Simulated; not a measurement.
# CH₃F₃MoO₂: one molecule under many settings

Aim: run CH₃F₃MoO₂ under a spread of inputs, and see what each costs and gives.

Computed with an electronic-structure code, Gaussian basis. Level: the settings change from run to run.

### 1 The molecule

An earlier PBE0-D4 in a triple-zeta def2 set relaxation fixed the geometry. Mo takes a core potential in def2 sets; no spin-orbit term is included.

SMILES `C[O][Mo](=[O])([F])([F])[F]`, 10 atoms, charge 0, spin multiplicity 1.

Atoms are counted from 1 here; the program's logs count them from 0.

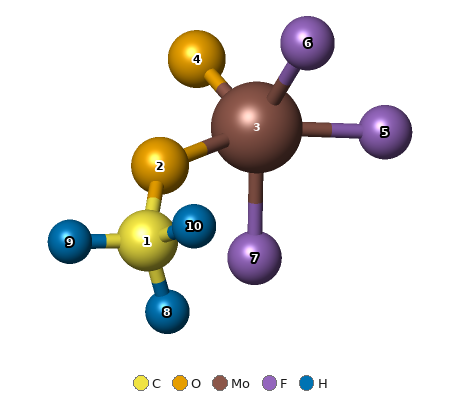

The geometry (carbon yellow, oxygen amber, molybdenum brown, fluorine purple, hydrogen blue); atoms are numbered from 1 in the order of the file.

As a file:

```xyz
10
CH3F3MoO2
C     0.5772   -1.5920    0.1910
O    -0.4483   -0.6503    0.0260
Mo   -0.5702    1.1654   -0.1569
O    -2.0606    1.3811   -0.8232
F     0.1593    2.8585   -0.0624
F    -0.7568    1.3307    1.6760
F     0.6617    0.9665   -1.5373
H     1.3582   -1.4085   -0.5543
H     0.1592   -2.5894    0.0488
H     1.0032   -1.5133    1.1953
```

### 2 RPBE/def2-mTZVP

Options: D3(BJ) dispersion.

in.yaml

```yaml
crystal:
  periodic: [false, false, false]
  atoms:
    - {symbol: C, position_ang: [0.577157, -1.591993, 0.191011]}
    - {symbol: O, position_ang: [-0.448278, -0.650345, 0.025976]}
    - {symbol: Mo, position_ang: [-0.570214, 1.165413, -0.156870]}
    - {symbol: O, position_ang: [-2.060642, 1.381095, -0.823215]}
    - {symbol: F, position_ang: [0.159339, 2.858517, -0.062443]}
    - {symbol: F, position_ang: [-0.756786, 1.330739, 1.675971]}
    - {symbol: F, position_ang: [0.661749, 0.966498, -1.537329]}
    - {symbol: H, position_ang: [1.358189, -1.408524, -0.554281]}
    - {symbol: H, position_ang: [0.159241, -2.589427, 0.048830]}
    - {symbol: H, position_ang: [1.003246, -1.513273, 1.195347]}
basis:
  gaussian: {orbitals: def2-mTZVP}
hamiltonian: {xc: {name: RPBE}, dispersion: d3bj}
output: {forces: true}
```

On the command line:

```sh
dft run in.yaml --threads 4 --pin off --events-out ev --progress --plain --max-ram 11315MiB
```

Standard output, cut to the lines that bear on the results:

```text
Functional definition: RPBE
  name "RPBE"
  cite "Hammer, Hansen & Nørskov, Phys. Rev. B 59, 7413 (1999) doi:10.1103/PhysRevB.59.7413"
  cite "Perdew, Burke & Ernzerhof, Phys. Rev. Lett. 77, 3865 (1996) doi:10.1103/PhysRevLett.77.3865"
[...]
1344 factors; their error is unknown
[...]
mean field -15197.93486374 eV, -558.5138047120 hartree, gradient 2.0e-5 eV, S^2 0.000000; 0 other end points of the search recorded, 0 dependent functions left out
[...]
reference -15197.93493449 eV, -558.5138073121 hartree; 33, 33 occupied and 133, 133 virtual orbitals, 1344 factors
Total energy: -15199.31242852 eV, -558.5644292842 hartree
Atom 0 at     0.577157    -1.591993     0.191011 Å, force     0.209992    -0.071473     0.032306 eV/Å
Atom 1 at    -0.448278    -0.650345     0.025976 Å, force    -0.520236    -1.238154     0.052800 eV/Å
Atom 2 at    -0.570214     1.165413    -0.156870 Å, force     1.109932    -0.221913     0.493447 eV/Å
Atom 3 at    -2.060642     1.381095    -0.823215 Å, force    -2.470706     0.338350    -1.097564 eV/Å
Atom 4 at     0.159339     2.858517    -0.062443 Å, force     0.592467     1.468528     0.065356 eV/Å
Atom 5 at    -0.756786     1.330739     1.675971 Å, force    -0.175991     0.114678     1.543474 eV/Å
Atom 6 at     0.661749     0.966498    -1.537329 Å, force     0.991429    -0.172585    -1.140294 eV/Å
Atom 7 at     1.358189    -1.408524    -0.554281 Å, force     0.204027     0.049436    -0.169886 eV/Å
Atom 8 at     0.159241    -2.589427     0.048830 Å, force    -0.079957    -0.280343    -0.030966 eV/Å
Atom 9 at     1.003246    -1.513273     1.195347 Å, force     0.139044     0.013475     0.251328 eV/Å
Dipole moment:     0.252618    -0.749075     0.111300 e Å
```

It took 1.6 s on 4 threads of Intel Xeon 6975P-C, shared host.

Largest force 2.725 eV/Å, dipole 3.83 D.

### 3 PBE-QIDH/x2c-TZVPPall

Edit in.yaml of step 2 so:

```diff
@@ -14,4 +14,4 @@
 basis:
-  gaussian: {orbitals: def2-mTZVP}
-hamiltonian: {xc: {name: RPBE}, dispersion: d3bj}
+  gaussian: {orbitals: x2c-TZVPPall}
+hamiltonian: {xc: {name: PBE-QIDH}}
 output: {forces: true}
```

Same command.

Standard output, cut to the lines that bear on the results:

```text
Functional definition: PBE-QIDH
  name "PBE-QIDH"
  cite "Brémond, Sancho-García, Pérez-Jiménez & Adamo, J. Chem. Phys. 141, 031101 (2014) doi:10.1063/1.4890314"
  cite "Perdew, Burke & Ernzerhof, Phys. Rev. Lett. 77, 3865 (1996) doi:10.1103/PhysRevLett.77.3865"
[...]
2033 factors; integrals over basis functions are off by at most 9.7e-4 eV
[...]
mean field -123461.48020627 eV, -4537.1257123835 hartree, gradient 4.7e-6 eV, S^2 0.000000; 0 other end points of the search recorded, 0 dependent functions left out
20 core orbitals not correlated: weight in the atoms' cores, before any rotation towards them, 1.000 or more for the frozen orbitals, at most 0.000 for the correlated occupied ones
reference -123461.48022713 eV, -4537.1257131500 hartree; 27, 27 occupied and 260, 260 virtual orbitals, 2033 factors
second order -62.59566333 eV of doubles, -0.00000000 eV of singles
[...]
Relativity: scalar
Atom 0 at     0.577157    -1.591993     0.191011 Å, force     0.192490    -0.167783     0.027062 eV/Å
Atom 1 at    -0.448278    -0.650345     0.025976 Å, force    -0.093685     0.161335    -0.063320 eV/Å
Atom 2 at    -0.570214     1.165413    -0.156870 Å, force     0.628495    -0.098224     0.280896 eV/Å
Atom 3 at    -2.060642     1.381095    -0.823215 Å, force    -0.248389     0.014427    -0.104251 eV/Å
Atom 4 at     0.159339     2.858517    -0.062443 Å, force    -0.116995    -0.142557    -0.037437 eV/Å
Atom 5 at    -0.756786     1.330739     1.675971 Å, force    -0.040022     0.003666    -0.129045 eV/Å
Atom 6 at     0.661749     0.966498    -1.537329 Å, force    -0.111207     0.014895     0.058523 eV/Å
Atom 7 at     1.358189    -1.408524    -0.554281 Å, force    -0.173171    -0.006678     0.144009 eV/Å
Atom 8 at     0.159241    -2.589427     0.048830 Å, force     0.067089     0.209527     0.026098 eV/Å
Atom 9 at     1.003246    -1.513273     1.195347 Å, force    -0.104607     0.011392    -0.202536 eV/Å
Dipole moment:     0.188668    -0.774814     0.083986 e Å
```

Wall time 24 s (4 threads of Intel Xeon 6975P-C, shared host); peak memory 1.4 GiB.

Largest force 0.695 eV/Å, dipole 3.85 D.

### 4 PBE0-DH/def2-mTZVP

Edit in.yaml of step 3 so:

```diff
@@ -14,4 +14,4 @@
 basis:
-  gaussian: {orbitals: x2c-TZVPPall}
-hamiltonian: {xc: {name: PBE-QIDH}}
+  gaussian: {orbitals: def2-mTZVP}
+hamiltonian: {xc: {name: PBE0-DH}}
 output: {forces: true}
```

Same command.

Standard output, cut to the lines that bear on the results:

```text
Functional definition: PBE0-DH
  name "PBE0-DH"
  cite "Brémond & Adamo, J. Chem. Phys. 135, 024106 (2011) doi:10.1063/1.3604569"
  cite "Perdew, Burke & Ernzerhof, Phys. Rev. Lett. 77, 3865 (1996) doi:10.1103/PhysRevLett.77.3865"
[...]
1525 factors; integrals over basis functions are off by at most 1.0e-3 eV
[...]
mean field -15172.63482438 eV, -557.5840454146 hartree, gradient 5.2e-6 eV, S^2 0.000000; 0 other end points of the search recorded, 0 dependent functions left out
6 core orbitals not correlated: weight in the atoms' cores, before any rotation towards them, 1.000 or more for the frozen orbitals, at most 0.000 for the correlated occupied ones
reference -15172.63485129 eV, -557.5840464037 hartree; 27, 27 occupied and 133, 133 virtual orbitals, 1525 factors
second order -55.17766060 eV of doubles, -0.00000000 eV of singles
[...]
Total energy: -15179.53205887 eV, -557.8375141069 hartree
Atom 0 at     0.577157    -1.591993     0.191011 Å, force     0.199857    -0.106436     0.029705 eV/Å
Atom 1 at    -0.448278    -0.650345     0.025976 Å, force    -0.125663    -0.357287    -0.006323 eV/Å
Atom 2 at    -0.570214     1.165413    -0.156870 Å, force     0.321446    -0.226723     0.178593 eV/Å
Atom 3 at    -2.060642     1.381095    -0.823215 Å, force    -0.687577     0.077357    -0.300014 eV/Å
Atom 4 at     0.159339     2.858517    -0.062443 Å, force     0.182887     0.472760     0.006752 eV/Å
Atom 5 at    -0.756786     1.330739     1.675971 Å, force    -0.078570     0.059586     0.503082 eV/Å
Atom 6 at     0.661749     0.966498    -1.537329 Å, force     0.324812    -0.043415    -0.389313 eV/Å
Atom 7 at     1.358189    -1.408524    -0.554281 Å, force    -0.118370    -0.016355     0.100636 eV/Å
Atom 8 at     0.159241    -2.589427     0.048830 Å, force     0.047250     0.146674     0.018069 eV/Å
Atom 9 at     1.003246    -1.513273     1.195347 Å, force    -0.066072    -0.006160    -0.141186 eV/Å
Dipole moment:     0.203976    -0.798622     0.091255 e Å
```

Run time: 7.5 s. Hardware: 4 threads of Intel Xeon 6975P-C, shared host; peak memory 0.62 GiB.

Largest force 0.754 eV/Å, dipole 3.98 D.

### 5 r2SCANh/def2-TZVPP

Set apart from the defaults: atoms shaken by 0.15 Å, high accuracy.

in.yaml

```yaml
crystal:
  periodic: [false, false, false]
  atoms:
    - {symbol: C, position_ang: [0.412767, -1.488432, 0.213172]}
    - {symbol: O, position_ang: [-0.553636, -0.513030, -0.112991]}
    - {symbol: Mo, position_ang: [-0.752235, 1.131471, -0.086428]}
    - {symbol: O, position_ang: [-2.118600, 1.522776, -0.861560]}
    - {symbol: F, position_ang: [-0.334103, 2.949325, -0.184665]}
    - {symbol: F, position_ang: [-0.498304, 1.554361, 1.696173]}
    - {symbol: F, position_ang: [0.386406, 1.048047, -1.439982]}
    - {symbol: H, position_ang: [1.161355, -1.225890, -0.229797]}
    - {symbol: H, position_ang: [0.071199, -2.500276, 0.011341]}
    - {symbol: H, position_ang: [0.937057, -1.351572, 0.978269]}
basis:
  gaussian: {orbitals: def2-TZVPP}
hamiltonian: {xc: {name: r2SCANh}}
accuracy: high
output: {forces: true}
```

The command is unchanged.

Standard output, cut to the lines that bear on the results:

```text
Functional definition: r2SCANh
  name "r2SCANh"
  cite "Bursch, Neugebauer, Ehlert & Grimme, J. Chem. Phys. 156, 134105 (2022) doi:10.1063/5.0086040"
  cite "Furness, Kaplan, Ning, Perdew & Sun, J. Phys. Chem. Lett. 11, 8208 (2020) doi:10.1021/acs.jpclett.0c02405"
  cite "Furness, Kaplan, Ning, Perdew & Sun, J. Phys. Chem. Lett. 11, 9248 (2020) doi:10.1021/acs.jpclett.0c03077"
  parent r2scan
[...]
5042 factors; integrals over basis functions are off by at most 4.1e-8 eV
[...]
mean field -15188.71310179 eV, -558.1749112115 hartree, gradient 2.5e-8 eV, S^2 0.000000; 0 other end points of the search recorded, 0 dependent functions left out
[...]
reference -15188.71310381 eV, -558.1749112853 hartree; 33, 33 occupied and 251, 251 virtual orbitals, 5042 factors
Total energy: -15188.71310381 eV, -558.1749112853 hartree
Atom 0 at     0.412767    -1.488432     0.213172 Å, force   -10.068365    -3.496805    -2.223743 eV/Å
Atom 1 at    -0.553636    -0.513030    -0.112991 Å, force     0.040779    -9.168634     2.340314 eV/Å
Atom 2 at    -0.752235     1.131471    -0.086428 Å, force    -0.436290    10.134592     0.874213 eV/Å
Atom 3 at    -2.118600     1.522776    -0.861560 Å, force    -3.436616    -0.883864    -0.620700 eV/Å
Atom 4 at    -0.334103     2.949325    -0.184665 Å, force     1.112380     0.818596     0.060623 eV/Å
Atom 5 at    -0.498304     1.554361     1.696173 Å, force    -0.371188    -1.010483     0.797047 eV/Å
Atom 6 at     0.386406     1.048047    -1.439982 Å, force     2.690272     0.309699    -2.421149 eV/Å
Atom 7 at     1.161355    -1.225890    -0.229797 Å, force     8.179343     2.049421    -7.597548 eV/Å
Atom 8 at     0.071199    -2.500276     0.011341 Å, force     0.097944     0.292140     0.116291 eV/Å
Atom 9 at     0.937057    -1.351572     0.978269 Å, force     2.191741     0.955339     8.674652 eV/Å
Dipole moment:     0.318796    -1.253483     0.238783 e Å
```

It took 23 s on 4 threads of Intel Xeon 6975P-C, shared host; peak memory 2.6 GiB.

Largest force 11.350 eV/Å, dipole 6.32 D.

[end of part 1 of 2]
